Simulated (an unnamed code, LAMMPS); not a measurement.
## Liquid 68TiO2-32SiO2 (mol %) at 3000 K (93 atoms): cost and accuracy of settings

Aim: see how far forces, energy, pressure and gap of liquid 68TiO2-32SiO2 (mol %) at 3000 K (93 atoms) move when the settings change, and what each change costs. A setting counts as converged where the r.m.s. difference of forces stays under 1 % of the r.m.s. force.

Calculated with the unnamed code; Kohn-Sham DFT, PBE, PAW (set soft_2), plane waves.

**1. The starting structure**

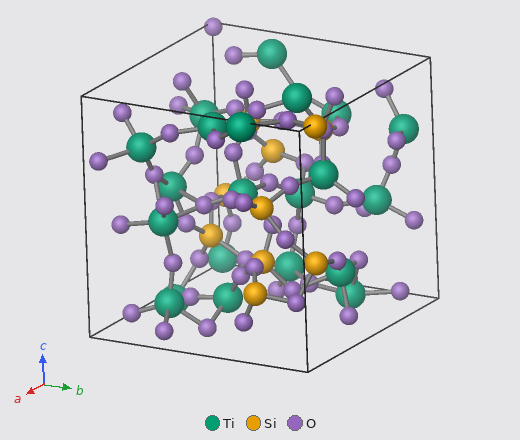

The cell as given, slightly off an axis (titanium teal, silicon orange, oxygen purple). Bonds to atoms that aren't drawn are left out. Some periodic images of atoms are drawn too.

The cell holds 93 atoms: 21 Ti, 10 Si and 62 O. Its edges and angles: a = 10.723 Å, b = 10.723 Å, c = 10.723 Å, α = 90.0°, β = 90.0°, γ = 90.0°. 93 atoms (21 Ti, 10 Si, 62 O) placed at random at 3.07 g/cm³, melted at 4000 K for 10 ps at fixed volume with the Morse and Coulomb pair potential with partial charges (Pedone, Malavasi, Menziani, Cormack and Segre, J. Phys. Chem. B 110, 11780 (2006)). Snapshot at the end of a hold of 10 ps at 3000 K and fixed volume.

Before any run, some limits are plain. The network of bonds at the start is that of the classical potential that made the cell, and needn't be the one that DFT or experiment would give. The main run has no spin polarisation, so moments on Ti can't form in it, and no Hubbard term. Only the Γ point is sampled in the main run, in a cell whose shortest periodic width is 11 Å.

**2. Making the structure**

A classical potential makes the cell.

This step: classical MD, Morse and Coulomb pair potential with partial charges (Pedone, Malavasi, Menziani, Cormack and Segre, J. Phys. Chem. B 110, 11780 (2006)) (LAMMPS 22 Jul 2025 - Update 4).

in.lmp

```
# melt-quench of Ti21Si10O62
units metal
atom_style charge
boundary p p p
region box block 0 10.7230 0 10.7230 0 10.7230
create_box 3 box
mass 1 47.8670   # Ti
mass 2 28.0850   # Si
mass 3 15.9990   # O
create_atoms 1 random 21 561353 NULL overlap 1.5 maxtry 2000
create_atoms 2 random 10 561360 NULL overlap 1.5 maxtry 2000
create_atoms 3 random 62 561367 NULL overlap 1.5 maxtry 2000
pair_style hybrid/overlay pedone 5.5 coul/long 8.0
pair_coeff * * coul/long
pair_coeff 1 3 pedone 0.024235 2.254703 2.708943 1   # Ti-O
pair_coeff 2 3 pedone 0.340554 2.006700 2.100000 1   # Si-O
pair_coeff 3 3 pedone 0.042395 1.379316 3.618701 22   # O-O
set type 1 charge 2.4
set type 2 charge 2.4
set type 3 charge -1.2
kspace_style pppm 1.0e-4
neigh_modify delay 0 every 1 check yes
thermo_style custom step time temp pe press density
thermo_modify norm yes
timestep 0.002
thermo 100
min_style cg
minimize 1e-4 1e-4 200 2000
reset_timestep 0
velocity all create 4000 561354 mom yes dist gaussian
fix lim all nve/limit 0.05
fix lan all langevin 4000 4000 0.2 561355 zero yes
thermo 500
run 1000 post no
# [... 10 lines left out ...]
compute msd all msd com yes
thermo 1250
fix md all nvt temp 3000 3000 0.2
run 5000 post no
print "== T3000: mean square displacement over the hold $(c_msd[4]:%.2f) A^2"
unfix md
uncompute msd
write_dump all custom T3000.dump id type xs ys zs modify sort id
```

Launch:

```console
$ lmp -in in.lmp -log none -nocite
```

Numbers of over 12 decimals in the logs are rounded to 6 here.

What it wrote:

```text
LAMMPS (22 Jul 2025 - Update 4)
Created orthogonal box = (0 0 0) to (10.723 10.723 10.723)
Created 21 atoms
Created 10 atoms
Created 62 atoms
PPPM initialization ...
  G vector (1/distance) = 0.38393525
  grid = 12 12 12
  estimated relative force accuracy = 6.3244397e-05
   Step          Time           Temp          PotEng         Press         Density
         0   0              0             -3.3789807      683911.03      3.0679827
        67   0.134          0             -16.037707      38014.05       3.0679827
Minimization stats:
  Stopping criterion = energy tolerance
  Energy initial, next-to-last, final =
     -3.37898073862676  -16.0363072106825  -16.0377070989778
  Force two-norm initial, final = 313.92062 2.5595429
  Iterations, force evaluations = 67 85
   Step          Time           Temp          PotEng         Press         Density
         0   0              4000          -16.037707      79222.154      3.0679827
       500   1              1951.5736     -15.842014      64192.208      3.0679827
      1000   2              1853.2972     -15.869798      46123.955      3.0679827
   Step          Time           Temp          PotEng         Press         Density
      1000   2              1853.2972     -15.869798      46123.955      3.0679827
      1666   3.332          3976.468      -15.50579       65392.027      3.0679827
      2499   4.998          3482.9694     -15.48274       78460.775      3.0679827
      3332   6.664          4279.7367     -15.598161      103221.72      3.0679827
      4165   8.33           3847.5281     -15.591092      95882.884      3.0679827
      4998   9.996          3620.2535     -15.483981      28828.377      3.0679827
      5831   11.662         3609.3635     -15.545493      67811.771      3.0679827
[... 1 line left out ...]
   Step          Time           Temp          PotEng         Press         Density
[... 5 lines left out ...]
   Step          Time           Temp          PotEng         Press         Density
[... 2 lines left out ...]
     12500   25             3136.5232     -15.676555      26495.785      3.0679827
     13750   27.5           2810.5765     -15.650532      33768.852      3.0679827
     15000   30             3285.8438     -15.746336      71157.732      3.0679827
     16000   32             2730.2705     -15.801606      42995.27       3.0679827
== T3000: mean square displacement over the hold 14.39 A^2
```

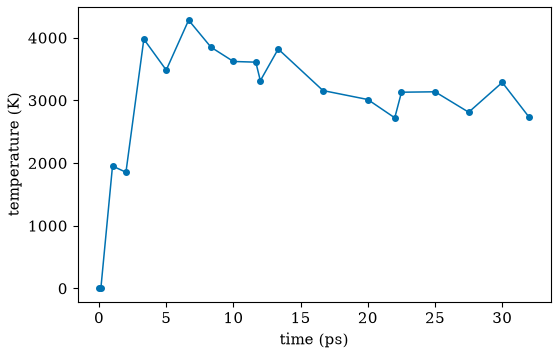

Temperature, plotted against time.

**3. Plane-wave single point**

This run is the reference for what follows, at a cutoff of 420 eV.

input.yaml

```yaml
crystal:
  lattice:
    - [10.723, 0.0, 0.0]
    - [0.0, 10.723, 0.0]
    - [0.0, 0.0, 10.723]
  atoms:
    - { symbol: Ti, position: [0.12973, 0.09004, 0.07541] }
    - { symbol: Ti, position: [0.6145, 0.49149, 0.54978] }
    - { symbol: Ti, position: [0.82461, 0.26475, 0.12622] }
    - { symbol: Ti, position: [0.63337, 0.76884, 0.99257] }
    - { symbol: Ti, position: [0.16942, 0.83428, 0.43621] }
    - { symbol: Ti, position: [0.50854, 0.86461, 0.24637] }
    - { symbol: Ti, position: [0.33843, 0.15769, 0.74104] }
    - { symbol: Ti, position: [0.83354, 0.16619, 0.76098] }
    - { symbol: Ti, position: [0.49403, 0.08726, 0.01473] }
    - { symbol: Ti, position: [0.56895, 0.83861, 0.66488] }
    - { symbol: Ti, position: [0.59666, 0.39539, 0.09744] }
    - { symbol: Ti, position: [0.12085, 0.34485, 0.95557] }
    - { symbol: Ti, position: [0.30138, 0.77998, 0.07851] }
    - { symbol: Ti, position: [0.83265, 0.25503, 0.4662] }
    - { symbol: Ti, position: [0.29082, 0.55581, 0.45987] }
    - { symbol: Ti, position: [0.58196, 0.14505, 0.51746] }
    - { symbol: Ti, position: [0.10828, 0.93295, 0.7261] }
    - { symbol: Ti, position: [0.98963, 0.72528, 0.97439] }
    - { symbol: Ti, position: [0.05249, 0.5901, 0.71978] }
    - { symbol: Ti, position: [0.78322, 0.46757, 0.87452] }
    - { symbol: Ti, position: [0.30203, 0.50263, 0.15257] }
    - { symbol: Si, position: [0.10066, 0.32202, 0.54343] }
    - { symbol: Si, position: [0.47858, 0.44814, 0.7991] }
    - { symbol: Si, position: [0.87329, 0.99586, 0.98058] }
    - { symbol: Si, position: [0.67649, 0.61101, 0.30272] }
    - { symbol: Si, position: [0.93327, 0.72957, 0.26561] }
    - { symbol: Si, position: [0.36367, 0.70971, 0.77071] }
    - { symbol: Si, position: [0.42245, 0.22033, 0.27616] }
    - { symbol: Si, position: [0.83819, 0.71427, 0.58998] }
    - { symbol: Si, position: [0.79809, 0.93168, 0.38008] }
    - { symbol: Si, position: [0.1611, 0.1337, 0.35203] }
    - { symbol: O, position: [0.16578, 0.19688, 0.94168] }
    - { symbol: O, position: [0.05622, 0.70796, 0.35015] }
    - { symbol: O, position: [0.78123, 0.05224, 0.87156] }
    - { symbol: O, position: [0.56013, 0.84116, 0.84857] }
    - { symbol: O, position: [0.23372, 0.50384, 0.30391] }
    - { symbol: O, position: [0.14284, 0.98658, 0.36633] }
    - { symbol: O, position: [0.13202, 0.48618, 0.52767] }
    - { symbol: O, position: [0.05188, 0.81449, 0.85853] }
    - { symbol: O, position: [0.95003, 0.58246, 0.88878] }
    - { symbol: O, position: [0.41036, 0.10451, 0.8957] }
    - { symbol: O, position: [0.57368, 0.98644, 0.58943] }
    - { symbol: O, position: [0.61454, 0.23403, 0.08399] }
    - { symbol: O, position: [0.457, 0.17896, 0.61484] }
    - { symbol: O, position: [0.92874, 0.32272, 0.57003] }
    - { symbol: O, position: [0.25449, 0.41193, 0.02667] }
    - { symbol: O, position: [0.84088, 0.82064, 0.47568] }
    - { symbol: O, position: [0.36212, 0.77553, 0.91698] }
    - { symbol: O, position: [0.11421, 0.13092, 0.22113] }
    - { symbol: O, position: [0.39981, 0.14937, 0.16356] }
    - { symbol: O, position: [0.69349, 0.61896, 0.93919] }
    - { symbol: O, position: [0.10551, 0.86967, 0.56858] }
    - { symbol: O, position: [0.79695, 0.27123, 0.28616] }
    - { symbol: O, position: [0.74092, 0.16476, 0.6194] }
    - { symbol: O, position: [0.61456, 0.62452, 0.43887] }
    - { symbol: O, position: [0.80508, 0.55747, 0.59166] }
    - { symbol: O, position: [0.61977, 0.45858, 0.71698] }
    - { symbol: O, position: [0.9928, 0.06457, 0.7369] }
    - { symbol: O, position: [0.76642, 0.40051, 0.02552] }
    - { symbol: O, position: [0.11553, 0.45408, 0.81151] }
    - { symbol: O, position: [0.28963, 0.71175, 0.43391] }
    - { symbol: O, position: [0.42613, 0.7461, 0.64942] }
    - { symbol: O, position: [0.64848, 0.49012, 0.21847] }
    - { symbol: O, position: [0.14256, 0.67593, 0.07491] }
    - { symbol: O, position: [0.6644, 0.34248, 0.49526] }
    - { symbol: O, position: [0.64386, 0.93533, 0.34411] }
    - { symbol: O, position: [0.83773, 0.84809, 0.97413] }
    - { symbol: O, position: [0.41127, 0.36968, 0.19538] }
    - { symbol: O, position: [0.86245, 0.11294, 0.0744] }
    - { symbol: O, position: [0.22926, 0.96433, 0.0951] }
    - { symbol: O, position: [0.53461, 0.91188, 0.07867] }
    - { symbol: O, position: [0.38795, 0.64464, 0.12951] }
    - { symbol: O, position: [0.38352, 0.32833, 0.80692] }
    - { symbol: O, position: [0.31143, 0.15875, 0.37568] }
    - { symbol: O, position: [0.22703, 0.71024, 0.73808] }
    - { symbol: O, position: [0.80963, 0.65392, 0.32774] }
    - { symbol: O, position: [0.63166, 0.71672, 0.1858] }
    - { symbol: O, position: [0.95421, 0.70283, 0.64682] }
    [... 9 atom lines left out ...]
    - { symbol: O, position: [0.00508, 0.00742, 0.98317] }
    - { symbol: O, position: [0.34825, 0.85188, 0.24488] }
    - { symbol: O, position: [0.2718, 0.99846, 0.73792] }
    - { symbol: O, position: [0.83953, 0.06268, 0.42732] }
    - { symbol: O, position: [0.5444, 0.18263, 0.35975] }
    - { symbol: O, position: [0.93315, 0.67126, 0.13951] }
kpoints:
  mp_grid: { grid: [1, 1, 1] }
hamiltonian:
  xc: pbe
scf:
  occupations: { method: fixed }
output:
  forces: true
  stress: true
  populations: intrinsic
  dos:
    method: { smearing: { sigma: 0.15 } }
    de: 0.1
    projected: { site_lists: { O: [O], Si: [Si], Ti: [Ti] } }
  eigenvalues: true
  write_density: true
  write_potential: true
  volumetric_format: npy
```

Launch:

```console
$ dft run input.yaml --threads 4 --pin off --max-ram 8192MiB --backend cpu --events-out ev --progress --plain --runs-dir out
```

What it wrote:

```text
Engine: dft, aarch64-unknown-linux-gnu
Pseudopotentials: kind: paw
Pseudopotential: Ti, paw, valence charge 12, recommended cutoff 420 eV (normal), Ti.paw
Pseudopotential: Si, paw, valence charge 4, recommended cutoff 420 eV (normal), Si.paw
Pseudopotential: O, paw, valence charge 6, recommended cutoff 420 eV (normal), O.paw
[... 5 lines on functional and potentials left out ...]
Crystal: 93 atoms, lattice volume = 1232.960 Å³
Basis set: ecut = 420 eV, 24111 PW (Γ), exchange–correlation on 144×144×144 points (8 copies of the dense FFT grid, shifted against one another)
Bands: 425, of which v1, the nominal top of the filled ones, is band 332 counted from 1 (331 counted from 0)
Symmetry: 1 space group operations
Space group: P1 (ITA 1), of the structure as read, at distance tolerance 1.1e-4 Å
k-points: 1
[... 7 lines on functional and potentials left out ...]
Initial density: superposition of atomic densities (neutral atoms: chi_scale 0, normalization atom), corrected by the library's trained network
Initial wavefunctions: pseudopotential atomic-orbital guess
Functional: x = pbe(κ = 0.804, μ = 0.219515), c = pbe(β = 0.066725)
SCF iter   1: F=—  HF=-94109.226587 eV  |F-HF|=—  |Δ(HF+E_count)|=         —  Δρ=6.82e-3  dr2=9.46e-1  ethr=1.77e-3  ⟨swp⟩=4.0  Hψ=1418  notcnv=0  defer=90
preconditioner: auto → Resta (q_TF=auto, 2.461 Å⁻¹)  ε∞=6.2  [insulator: Δε(μ)=1.213 eV  Ē_g=10.284 eV  n_scr=304 (ndim 8)  ℏωp=23.6 eV  f_vac=0.128  ε∞_Penn≈6.2]
SCF iter   2: F=—  HF=-94109.106674 eV  |F-HF|=—  |Δ(HF+E_count)|=   1.20e-1  Δρ=4.07e-3  dr2=2.27e-1  ethr=1.42e-4  ⟨swp⟩=3.0  Hψ=831  notcnv=0  defer=89
SCF iter   3: F=—  HF=-94109.086614 eV  |F-HF|=—  |Δ(HF+E_count)|=   2.01e-2  Δρ=2.44e-3  dr2=1.20e-1  ethr=3.42e-5  ⟨swp⟩=3.0  Hψ=675  notcnv=0  defer=91
SCF iter   4: F=—  HF=-94109.074194 eV  |F-HF|=—  |Δ(HF+E_count)|=   1.24e-2  Δρ=1.24e-3  dr2=3.05e-2  ethr=1.81e-5  ⟨swp⟩=3.0  Hψ=673  notcnv=0  defer=91
SCF iter   5: F=—  HF=-94109.071057 eV  |F-HF|=—  |Δ(HF+E_count)|=   3.14e-3  Δρ=6.42e-4  dr2=7.42e-3  ethr=4.59e-6  ⟨swp⟩=2.0  Hψ=671  notcnv=0  defer=91
SCF iter   6: F=—  HF=-94109.070564 eV  |F-HF|=—  |Δ(HF+E_count)|=   4.94e-4  Δρ=3.41e-4  dr2=1.81e-3  ethr=1.12e-6  ⟨swp⟩=2.0  Hψ=655  notcnv=0  defer=91
SCF iter   7: F=—  HF=-94109.070706 eV  |F-HF|=—  |Δ(HF+E_count)|=   1.42e-4  Δρ=1.84e-4  dr2=5.22e-4  ethr=2.73e-7  ⟨swp⟩=2.0  Hψ=727  notcnv=0  defer=89
SCF iter   8: F=—  HF=-94109.070846 eV  |F-HF|=—  |Δ(HF+E_count)|=   1.40e-4  Δρ=1.01e-4  dr2=1.63e-4  ethr=7.86e-8  ⟨swp⟩=2.0  Hψ=532  notcnv=0  defer=84
SCF iter   9: F=—  HF=-94109.070831 eV  |F-HF|=—  |Δ(HF+E_count)|=   1.53e-5  Δρ=5.58e-5  dr2=5.35e-5  ethr=2.46e-8  ⟨swp⟩=2.0  Hψ=671  notcnv=0  defer=84
SCF iter  10: F=—  HF=-94109.073015 eV  |F-HF|=—  |Δ(HF+E_count)|=   2.18e-3  Δρ=3.54e-5  dr2=2.12e-5  ethr=8.06e-9  ⟨swp⟩=2.0  Hψ=671  notcnv=0  defer=84
SCF iter  11: F=—  HF=-94109.073023 eV  |F-HF|=—  |Δ(HF+E_count)|=   8.09e-6  Δρ=2.09e-5  dr2=6.91e-6  ethr=3.19e-9  ⟨swp⟩=2.0  Hψ=671  notcnv=0  defer=84
SCF iter  12: F=—  HF=-94109.073027 eV  |F-HF|=—  |Δ(HF+E_count)|=   3.31e-6  Δρ=1.04e-5  dr2=1.63e-6  ethr=1.04e-9  ⟨swp⟩=2.0  Hψ=531  notcnv=0  defer=84
SCF iter  13: F=—  HF=-94109.073028 eV  |F-HF|=—  |Δ(HF+E_count)|=   9.65e-7  Δρ=7.26e-6  dr2=7.92e-7  ethr=2.46e-10  ⟨swp⟩=2.0  Hψ=636  notcnv=0  defer=84
SCF iter  14: F=—  HF=-94109.073028 eV  |F-HF|=—  |Δ(HF+E_count)|=   3.59e-7  Δρ=4.77e-6  dr2=3.59e-7  ethr=1.19e-10  ⟨swp⟩=2.0  Hψ=668  notcnv=0  defer=84
SCF iter  15: F=—  HF=-94109.073028 eV  |F-HF|=—  |Δ(HF+E_count)|=   1.42e-7  Δρ=2.68e-6  dr2=1.15e-7  ethr=5.40e-11  ⟨swp⟩=2.0  Hψ=668  notcnv=0  defer=84
SCF iter  16: F=-94109.073028 eV  HF=-94109.073028 eV  |F-HF|=7.96e-9  |Δ(HF+E_count)|=   4.65e-8  Δρ=1.32e-6  dr2=2.66e-8  ethr=1.51e-11  ⟨swp⟩=14.0  Hψ=3092  notcnv=0
SCF 1 converged in 16 iterations: F = -94109.073028 eV  dr2 = 2.66e-8
  greatest PAW one-centre occupation: 0.999 electrons in one spin orbital (limit 2), on the Ti atom at site 1 (counted from 0), in its partial waves of l = 0
SCF converged after 16 iterations
Free energy (F): -94109.073028 eV
Harris-Foulkes:  -94109.073028 eV  (|F-HF|=7.96e-9)
Internal energy: -94109.073028 eV  (E = F + TS)
E sigma→0 (E₀):  -94109.073028 eV
Fermi energy:    5.709748 eV
--- Per-component energies (eV) ---
  E_band       = -6485.295830
  E_kinetic    = 17101.400337
  E_local      = -55539.548528  (includes V_loc(G=0)·N_el)
  E_nonlocal   = 3315.860015
  E_hartree    = 21657.916921
  E_xc         = -7195.041095
  E_vxc        = -8891.171336  (∫ρ·V_xc dr)
  E_paw        = -36909.230149  (= ΣΔE_a)
  E_vpaw       = -5787.827119  (= ΣTr[D̂ρ^β])
  E_aug_tail   = 0.155978  (compensation charges beyond the density's cutoff)
  E_ewald      = -36540.586507
  E_smearing   = -0.000000  (= −TS)
  E_closure    = 0.000000  (closes the sum)
  Σ components = -94109.073028   (vs F -94109.073028, Δ=0.00e0)
--- Forces (eV/Å), atoms counted from 1 ---
  atom   1  Ti     0.68562755    -3.79056809    -6.78606177
  atom   2  Ti     0.43614332     0.42602011    -0.51664498
  atom   3  Ti     2.92939687     0.05647706    -1.15230958
  atom   4  Ti     1.87814889    -0.96022541    -1.43714903
  atom   5  Ti    -0.30031211    -2.28197667    -6.89261360
  atom   6  Ti     3.70441020    -0.88070927    -0.72934906
  atom   7  Ti    -1.66778204     3.91599473    -2.16801090
  atom   8  Ti     2.37652197    -2.40890863    -1.21830040
  atom   9  Ti     3.15526087    -0.09778199     7.86191625
  atom  10  Ti    -1.44629788     1.96901539     2.54451825
  atom  11  Ti    -3.52070777     1.84674742    -3.05831513
  atom  12  Ti    -2.47127484     4.88202707     0.27691183
  atom  13  Ti    -3.79181278    -0.49490703    -1.85655079
  atom  14  Ti    -4.30173790    -3.13442587    -2.26487467
[...]
atom  92  O     -0.50368961     0.60049674    -1.46501991
  atom  93  O     -0.03301450    -1.88664417    -5.99294297
  max |Σ_I F_I| component: 1.72e-5 eV/Å
--- Stress (GPa, compression-positive) ---
        5.927628      -1.231411       0.405216
       -1.231413       3.716828       4.150681
        0.405214       4.150683       9.753553
  P = ⅓ Tr σ = 6.4660 GPa (64.660 kbar)
--- Band table (eV) ---
  k-point 0: bands = ["-52.8939", "-52.8646", "-52.6061", "-52.5398", [... 409 levels ...], "10.0750", "10.1084", "10.1408", "10.1858", "10.1971", "10.2380", "10.3004", "10.3576", "10.4262", "10.4852", "10.5661", "10.6042"]
--- intrinsic populations: 93 sites ---
  site symbol       q [e]
     0     Ti     10.7062
     1     Ti     10.6327
     2     Ti     10.6906
[...]
92      O      6.8543
  spilling = 0.000000 (of n_electrons = 664.000000)
```

Elapsed: 28 s, on 4 threads of Arm Neoverse V2, shared host; peak memory 1.7 GiB.

Numbers from this run:

* free energy: -94109.0730 eV
* free energy per atom: -1011.9255 eV/atom
* SCF cycles: 16
* pressure: 6.466 GPa
* r.m.s. force component: 2.974 eV/Å
* longest force: 15.8 eV/Å
* Fermi energy: 5.71 eV
* gap (highest filled to lowest empty level): 0.7179 eV

The r.m.s. force component of 3.0 eV/Å and the pressure of 6.5 GPa set the scale for the differences below.

(Continued in part 2 of 3.)

[Logs are printed without paths, hosts, clocks, repeated set-up lines and the standing remarks that a program may print on its own settings, such as how far it seeks lower states.]

[Hosts, paths, dates, database ids (printed as entryN), source tags and the programs' standing remarks are cut or masked in the printed files.]
